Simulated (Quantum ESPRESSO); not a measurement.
# ZrO2 (Fm-3m): phonons against volume

Aim: how the vibrations of ZrO2 shift with volume, and the expansion that follows.

Method: DFT LDA, scalar-relativistic, plane waves, GBRV ultrasoft pseudopotentials, in Quantum ESPRESSO 7.5.

The database entry behind the starting cell differs from later determinations by our own check (about 0.5 % short), so it need not match the best structure at ambient conditions.

**1. The structure**

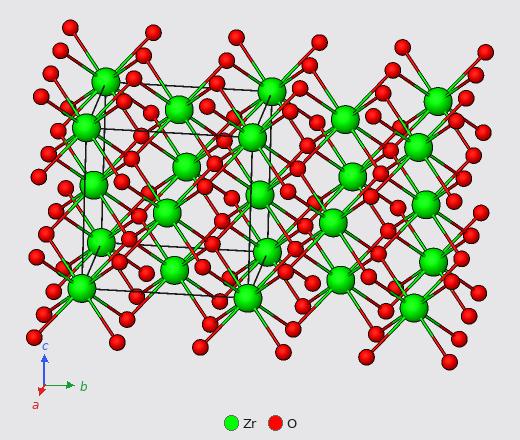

The starting structure, seen slightly off an axis (zirconium green, oxygen red). 1×2×1 cells are drawn. This picture shows the conventional cell, with its axes. Some periodic images of atoms are drawn too.

**2. Probe on a coarse mesh**

Before spending time, one coarse run tells the gap and the pressure of the starting cell.

probe.in

```
&CONTROL
  calculation = 'scf'
  prefix      = 'x'
  outdir      = './tmp'
  pseudo_dir  = './pseudo'
  tprnfor     = .true.
  tstress     = .true.
  verbosity   = 'high'
/
&SYSTEM
  ibrav       = 0
  nat         = 3
  ntyp        = 2
  ecutwfc     = 45.0
  ecutrho     = 270.0
  occupations = 'smearing'
  smearing    = 'gaussian'
  degauss     = 0.01
/
&ELECTRONS
  conv_thr         = 1.0d-07
  mixing_beta      = 0.7
  electron_maxstep = 100
/
ATOMIC_SPECIES
 Zr     91.2240  Zr.upf
 O      15.9990  O.upf
CELL_PARAMETERS angstrom
     0.000000000    2.535000000    2.535000000
     2.535000000    0.000000000    2.535000000
     2.535000000    2.535000000    0.000000000
ATOMIC_POSITIONS crystal
 Zr     0.000000000   0.000000000   0.000000000
 O      0.250000000   0.250000000   0.250000000
 O      0.750000000   0.750000000   0.750000000
K_POINTS automatic
 6 6 6 0 0 0
```

Started as:

```console
$ OMP_NUM_THREADS=1 mpirun -n 8 pw.x -nk 8 -in probe.in > probe.out
```

The program printed:

```text
Program PWSCF v.7.5

     This program is part of the open-source Quantum ESPRESSO suite
     for quantum simulation of materials; please cite
         "P. Giannozzi et al., J. Phys.:Condens. Matter 21 395502 (2009);
         "P. Giannozzi et al., J. Phys.:Condens. Matter 29 465901 (2017);
         "P. Giannozzi et al., J. Chem. Phys. 152 154105 (2020);
     in publications or presentations arising from this work. More details at

     Message from routine setup:
     using ibrav=0 with symmetry is DISCOURAGED, use correct ibrav instead

     G-vector sticks info
     --------------------
     sticks:   dense  smooth     PW     G-vecs:    dense   smooth      PW
     Sum         847     571    187                16457     8873    1591

     Using Slab Decomposition

     bravais-lattice index     =            0
     lattice parameter (alat)  =       6.7747  a.u.
     unit-cell volume          =     219.8672 (a.u.)^3
     number of atoms/cell      =            3
     number of atomic types    =            2
     number of electrons       =        24.00
     number of Kohn-Sham states=           16
     kinetic-energy cutoff     =      45.0000  Ry
     charge density cutoff     =     270.0000  Ry
     scf convergence threshold =      1.0E-07
     mixing beta               =       0.7000
     number of iterations used =            8  plain     mixing
     Exchange-correlation= SLA  PZ   NOGX NOGC
                           (   1   1   0   0   0   0   0)

     celldm(1)=   6.774727  celldm(2)=   0.000000  celldm(3)=   0.000000
     celldm(4)=   0.000000  celldm(5)=   0.000000  celldm(6)=   0.000000

     crystal axes: (cart. coord. in units of alat)
               a(1) = (   0.000000   0.707107   0.707107 )
               a(2) = (   0.707107   0.000000   0.707107 )
               a(3) = (   0.707107   0.707107   0.000000 )

     reciprocal axes: (cart. coord. in units 2 pi/alat)
               b(1) = ( -0.707107  0.707107  0.707107 )
               b(2) = (  0.707107 -0.707107  0.707107 )
               b(3) = (  0.707107  0.707107 -0.707107 )

     PseudoPot. # 1 for Zr read from file:
     ./pseudo/Zr.upf
     Pseudo is Ultrasoft + core correction, Zval = 12.0
     Using radial grid of  887 points,  6 beta functions with:
                l(1) =   0
                l(2) =   0
                l(3) =   1
                l(4) =   1
                l(5) =   2
                l(6) =   2
     Q(r) pseudized with  6 coefficients,  rinner =    1.200   1.200   1.200
                                                       1.200   1.200

     PseudoPot. # 2 for O  read from file:
     ./pseudo/O.upf
     Pseudo is Ultrasoft + core correction, Zval =  6.0
     Using radial grid of  737 points,  5 beta functions with:
                l(1) =   0
                l(2) =   0
                l(3) =   1
                l(4) =   1
                l(5) =   2
     Q(r) pseudized with  8 coefficients,  rinner =    0.900   0.900   0.900
                                                       0.900   0.900

     atomic species   valence    mass     pseudopotential
     Zr               12.00    91.22400     Zr( 1.00)
     O                 6.00    15.99900     O ( 1.00)

     48 Sym. Ops., with inversion, found

                                    s                        frac. trans.

      isym =  1     identity

 cryst.   s( 1) = (     1          0          0      )
                  (     0          1          0      )
                  (     0          0          1      )

 cart.    s( 1) = (  1.0000000 -0.0000000  0.0000000 )
                  ( -0.0000000  1.0000000  0.0000000 )
                  ( -0.0000000  0.0000000  1.0000000 )

      isym =  2     180 deg rotation - cart. axis [0,0,1]

 cryst.   s( 2) = (     0          1         -1      )
                  (     1          0         -1      )
                  (     0          0         -1      )

 cart.    s( 2) = ( -1.0000000  0.0000000  0.0000000 )
                  (  0.0000000 -1.0000000  0.0000000 )
                  (  0.0000000 -0.0000000  1.0000000 )

      isym =  3     180 deg rotation - cart. axis [0,1,0]

 cryst.   s( 3) = (     0         -1          1      )
                  (     0         -1          0      )
                  (     1         -1          0      )

 cart.    s( 3) = ( -1.0000000 -0.0000000 -0.0000000 )
                  (  0.0000000  1.0000000 -0.0000000 )
                  (  0.0000000  0.0000000 -1.0000000 )

      isym =  4     180 deg rotation - cart. axis [1,0,0]

 cryst.   s( 4) = (    -1          0          0      )
                  (    -1          0          1      )
                  (    -1          1          0      )

 cart.    s( 4) = (  1.0000000  0.0000000 -0.0000000 )
                  ( -0.0000000 -1.0000000 -0.0000000 )
                  ( -0.0000000 -0.0000000 -1.0000000 )

      isym =  5     180 deg rotation - cart. axis [1,1,0]

 cryst.   s( 5) = (    -1          0          1      )
[...]
cart.    s( 5) = ( -0.0000000  1.0000000 -0.0000000 )
[...]
isym =  6     180 deg rotation - cart. axis [1,-1,0]

 cryst.   s( 6) = (     0         -1          0      )
[...]
cart.    s( 6) = (  0.0000000 -1.0000000 -0.0000000 )
[...]
isym =  7      90 deg rotation - cart. axis [0,0,-1]

 cryst.   s( 7) = (     0          1          0      )
[...]
cart.    s( 7) = (  0.0000000  1.0000000  0.0000000 )
[...]
isym =  8      90 deg rotation - cart. axis [0,0,1]

 cryst.   s( 8) = (     1          0         -1      )
[...]
cart.    s( 8) = ( -0.0000000 -1.0000000  0.0000000 )
[...]
isym =  9     180 deg rotation - cart. axis [1,0,1]

 cryst.   s( 9) = (    -1          1          0      )
[...]
cart.    s( 9) = (  0.0000000  0.0000000  1.0000000 )
[...]
isym = 10     180 deg rotation - cart. axis [-1,0,1]

 cryst.   s(10) = (     0          0         -1      )
[...]
cart.    s(10) = ( -0.0000000  0.0000000 -1.0000000 )
[...]
isym = 11      90 deg rotation - cart. axis [0,1,0]

 cryst.   s(11) = (     0          0          1      )
[...]
cart.    s(11) = ( -0.0000000 -0.0000000  1.0000000 )
[...]
isym = 12      90 deg rotation - cart. axis [0,-1,0]

 cryst.   s(12) = (     1         -1          0      )
[...]
cart.    s(12) = (  0.0000000 -0.0000000 -1.0000000 )
[...]
1.0000   1.0000   1.0000   1.0000   0.0000   0.0000   0.0000   0.0000

          k =-0.3536-0.3536 0.3536 (  1104 PWs)   bands (ev):

   -35.6897 -14.3616 -13.7028 -13.7028  -4.8787  -3.5325   7.7516   7.7516
     9.4879   9.5595  10.4107  10.4107  16.0371  16.0371  18.3285  20.6894

     occupation numbers
     1.0000   1.0000   1.0000   1.0000   1.0000   1.0000   1.0000   1.0000
     1.0000   1.0000   1.0000   1.0000   0.0000   0.0000   0.0000   0.0000

          k = 0.2357 0.0000-0.0000 (  1130 PWs)   bands (ev):

[...]
occupation numbers
[...]
k = 0.3536 0.1179-0.1179 (  1115 PWs)   bands (ev):

[...]
occupation numbers
[...]
k =-0.2357-0.4714 0.4714 (  1115 PWs)   bands (ev):

[...]
occupation numbers
[...]
k =-0.1179-0.3536 0.3536 (  1126 PWs)   bands (ev):

[...]
occupation numbers
[...]
k = 0.0000-0.2357 0.2357 (  1127 PWs)   bands (ev):

[...]
occupation numbers
[...]
k = 0.4714 0.0000-0.0000 (  1118 PWs)   bands (ev):

[...]
occupation numbers
[...]
k =-0.1179-0.5893 0.5893 (  1114 PWs)   bands (ev):

[...]
occupation numbers
[...]
k =-0.0000-0.4714 0.4714 (  1125 PWs)   bands (ev):

[...]
occupation numbers
[...]
k =-0.7071 0.0000 0.0000 (  1106 PWs)   bands (ev):

[...]
occupation numbers
[...]
k =-0.2357-0.4714 0.7071 (  1124 PWs)   bands (ev):

[...]
occupation numbers
[...]
k =-0.1179-0.3536 0.5893 (  1120 PWs)   bands (ev):

   -35.6769 -14.2028 -14.0286 -13.7779  -4.2378  -3.9048   7.2704   7.6588
     9.0344   9.8302  10.9387  11.3101  16.2721  16.5687  18.4409  19.0612

     occupation numbers
     1.0000   1.0000   1.0000   1.0000   1.0000   1.0000   1.0000   1.0000
     1.0000   1.0000   1.0000   1.0000   0.0000   0.0000   0.0000   0.0000

          k =-0.7071 0.2357 0.0000 (  1126 PWs)   bands (ev):

   -35.6726 -14.2757 -13.9776 -13.8212  -4.2397  -3.8174   6.5782   7.9999
     9.2563  10.0860  10.6421  11.9285  16.2383  16.7545  18.2483  18.8843

     occupation numbers
     1.0000   1.0000   1.0000   1.0000   1.0000   1.0000   1.0000   1.0000
     1.0000   1.0000   1.0000   1.0000   0.0000   0.0000   0.0000   0.0000

     the Fermi energy is    13.6016 ev

!    total energy              =    -164.35810070 Ry
     estimated scf accuracy    <       0.00000004 Ry
     smearing contrib. (-TS)   =      -0.00000000 Ry
     internal energy E=F+TS    =    -164.35810070 Ry

     The total energy is F=E-TS. E is the sum of the following terms:
     one-electron contribution =     -23.19697348 Ry
     hartree contribution      =      26.77958561 Ry
     xc contribution           =     -32.28049494 Ry
     ewald contribution        =    -135.66021789 Ry

     convergence has been achieved in   8 iterations

     negative rho (up, down):  6.475E-02 0.000E+00

     Forces acting on atoms (cartesian axes, Ry/au):

     atom    1 type  1   force =    -0.00000000    0.00000000   -0.00000000
     atom    2 type  2   force =    -0.00000000    0.00000000    0.00000000
     atom    3 type  2   force =    -0.00000000   -0.00000000    0.00000000
     The non-local contrib.  to forces
     atom    1 type  1   force =    -0.00000000    0.00000000    0.00000000
     atom    2 type  2   force =     0.00000000    0.00000000    0.00000000
     atom    3 type  2   force =    -0.00000000   -0.00000000   -0.00000000
     The ionic contribution  to forces
     atom    1 type  1   force =     0.00000000    0.00000000    0.00000000
     atom    2 type  2   force =     0.00000000   -0.00000000    0.00000000
     atom    3 type  2   force =    -0.00000000    0.00000000    0.00000000
     The local contribution  to forces
     atom    1 type  1   force =     0.00000000    0.00000000    0.00000000
     atom    2 type  2   force =    -0.00000000   -0.00000000   -0.00000000
     atom    3 type  2   force =    -0.00000000   -0.00000000   -0.00000000
     The core correction contribution to forces
     atom    1 type  1   force =     0.00000000    0.00000000    0.00000000
     atom    2 type  2   force =    -0.00000000   -0.00000000   -0.00000000
     atom    3 type  2   force =    -0.00000000   -0.00000000   -0.00000000
     The Hubbard contrib.    to forces
     atom    1 type  1   force =     0.00000000    0.00000000    0.00000000
     atom    2 type  2   force =     0.00000000    0.00000000    0.00000000
     atom    3 type  2   force =     0.00000000    0.00000000    0.00000000
     The SCF correction term to forces
     atom    1 type  1   force =     0.00000000   -0.00000000   -0.00000000
     atom    2 type  2   force =     0.00000000    0.00000000    0.00000000
     atom    3 type  2   force =     0.00000000   -0.00000000   -0.00000000

     Total force =     0.000000     Total SCF correction =     0.000000

     Computing stress (Cartesian axis) and pressure

     negative rho (up, down):  6.475E-02 0.000E+00
          total   stress  (Ry/bohr**3)                   (kbar)     P=      -62.92
  -0.00042770  -0.00000000  -0.00000000          -62.92       -0.00       -0.00
  -0.00000000  -0.00042770  -0.00000000           -0.00      -62.92       -0.00
  -0.00000000  -0.00000000  -0.00042770           -0.00       -0.00      -62.92

     kinetic stress (kbar)  25484.57      0.00     -0.00
                               -0.00  25484.57      0.00
                                0.00      0.00  25484.57

     local   stress (kbar)  -6002.32     -0.00     -0.00
                               -0.00  -6002.32     -0.00
                               -0.00     -0.00  -6002.32

     nonloc. stress (kbar)  11017.39     -0.00      0.00
                               -0.00  11017.39      0.00
                                0.00      0.00  11017.39

     hartree stress (kbar)   5972.41      0.00      0.00
                                0.00   5972.41      0.00
                                0.00      0.00   5972.41

     exc-cor stress (kbar)  -1689.24      0.00      0.00
                                0.00  -1689.24      0.00
                                0.00      0.00  -1689.24

     corecor stress (kbar)  -4590.63     -0.00      0.00
                               -0.00  -4590.63      0.00
                                0.00      0.00  -4590.63

     ewald   stress (kbar) -30255.09      0.00     -0.00
                                0.00 -30255.09      0.00
                               -0.00      0.00 -30255.09

     hubbard stress (kbar)      0.00      0.00      0.00
                                0.00      0.00      0.00
                                0.00      0.00      0.00

     DFT-D   stress (kbar)      0.00      0.00      0.00
[...]
XDM     stress (kbar)      0.00      0.00      0.00
[...]
dft-nl  stress (kbar)      0.00      0.00      0.00
                                0.00      0.00      0.00
                                0.00      0.00      0.00

     TS-vdW  stress (kbar)      0.00      0.00      0.00
                                0.00      0.00      0.00
                                0.00      0.00      0.00

     MDB     stress (kbar)      0.00      0.00      0.00
                                0.00      0.00      0.00
                                0.00      0.00      0.00

     3D-RISM stress (kbar)      0.00      0.00      0.00
                                0.00      0.00      0.00
                                0.00      0.00      0.00

     Writing all to output data dir ./tmp/x.save/ :
     XML data file, charge density, pseudopotentials, collected wavefunctions

   JOB DONE.
```

The job ended after 2.6 s (8 MPI ranks of Intel Xeon at 2.70GHz, shared host).

A gap read on the k-mesh alone can miss the band edges.

This step gave:

```yaml
volume_per_atom: 10.86 Å³
pressure: -6.292 GPa
gap_on_the_k_mesh: 3.284 eV
```

The start is under -6.3 GPa at this level and looks like an insulator or semiconductor on this mesh.

(Part 1 of 8 ends here.)

[Logs are printed without paths, hosts, clocks, repeated set-up lines and the standing remarks that a program may print on its own settings, such as how far it seeks lower states.]

[Hosts, paths, dates, database ids (printed as entryN), source tags and the programs' standing remarks are cut or masked in the printed files.]

[A step with changed settings may run another functional than the one named; its input shows which.]

[Of the runs on displaced cells, only some may be shown.]
